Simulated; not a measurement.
# BaF2 (Frankdicksonite, Fm-3m): vibrational entropy S against temperature, fitted and tested on a withheld row

System: BaF2 (Frankdicksonite, Fm-3m), 1 Ba and 2 F in the cell. Cell as run: a = 4.274, b = 4.274, c = 4.274 Å, angles 60.0, 60.0, 60.0°, 3 atoms. From the study “BaF2 (Frankdicksonite, Fm-3m): from the cell to its phonons”.

Method: DFT LDA, scalar-relativistic, plane waves, PAW; PAW set soft_1. Settings shared by all rows: cutoff 420 eV, 8×8×8 k-mesh, 4×4×4 q-mesh, fixed occupations, PAW set soft 1. The program's warnings: phonon interpolation lacks quadrupole term. Without the field, the optical modes at Γ span 200 to 255 cm⁻¹. With the macroscopic field of the longitudinal modes the top of the zone-centre spectrum lies at 353 cm⁻¹, against 255 cm⁻¹ without it. Spin-orbit coupling is left out, which can matter for the heavy elements here. These are harmonic frequencies at zero temperature: anharmonic shifts, linewidths and thermal expansion are left out.

Harmonic thermodynamic functions per atom, from the density of states. Interpolated from a 4×4×4 q mesh.

Computed values, one withheld:

| temperature (K) | vibrational entropy S (J/mol-atom/K) |
| --- | --- |
| 0 | 0.00 |
| 50 | 2.71 |
| 100 | 9.33 |
| 200 | 21.74 |
| 300 | 30.72 |
| 400 | 37.48 |
| 500 | 42.84 |
| 600 | ? |
| 700 | 51.06 |
| 800 | 54.35 |
| 900 | 57.26 |
| 1000 | 59.86 |

Q: Choose a law, fit it, and give the withheld vibrational entropy S (temperature = 600 K).

**Law.** At high temperature the harmonic entropy is S = 3R [ln(T/θ₀) + 1] + b/T², with kθ₀ the geometric mean of ħω, so S − 3R ln T is a straight line in 1/T² (3R = 24.943 J/(mol K), T in K). Only rows from 300 K up are used. In symbols, S − 3R ln T = c0 + c1 (10⁴/T²), with vibrational entropy S in J/mol-atom/K.

**Fit.** Least squares on 7 rows: the means are 0.0388556 for 10⁴/T² and -112.183 for S − 3R ln T; the sums about the means are Sxx = 0.00819644 and Sxy = 0.072115. So c1 = Sxy/Sxx = 8.7983 and c0 = -112.183 − c1 × 0.0388556 = -112.525.

| temperature (K) | 10⁴/T² | S − 3R ln T | computed | fit | computed − fit |
| --- | --- | --- | --- | --- | --- |
| 300 | 0.11111 | -111.5517 | 30.72 | 30.724 | -0.004 |
| 400 | 0.0625 | -111.9675 | 37.48 | 37.472 | 0.008 |
| 500 | 0.04 | -112.1735 | 42.84 | 42.840 | 0.000 |
| 700 | 0.020408 | -112.3462 | 51.06 | 51.061 | -0.001 |
| 800 | 0.015625 | -112.3869 | 54.35 | 54.349 | 0.001 |
| 900 | 0.012346 | -112.4149 | 57.26 | 57.258 | 0.002 |
| 1000 | 0.01 | -112.4429 | 59.86 | 59.866 | -0.006 |

The intercept is 3R (1 − ln θ₀), so θ₀ = exp(1 − c0/3R) = 247 K, or 172 cm⁻¹.

**Prediction.** At temperature = 600 K, 10⁴/T² = 0.027778, the fit gives S − 3R ln T = -112.2806, so the law predicts 47.281 J/mol-atom/K. The computed value is 47.28 J/mol-atom/K, within one unit of its last digit of the prediction. The row lies between fitted rows, so this is an interpolation.

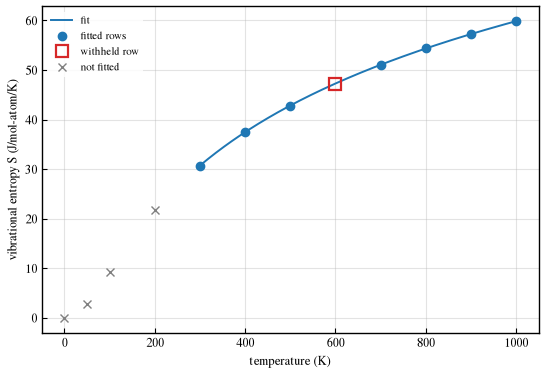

The rows, the fitted law and the withheld row.

Cost of the run (DFPT phonons, LDA, BaF2, 3 atoms, k-mesh 8×8×8, cutoff 420 eV, q-mesh 4×4×4): 71 s of wall time on 4 threads of Intel Xeon Platinum 8488C (Sapphire Rapids), shared host.

[Hosts, paths, dates, database ids (printed as entryN), source tags and the programs' standing remarks are cut or masked in the printed files.]
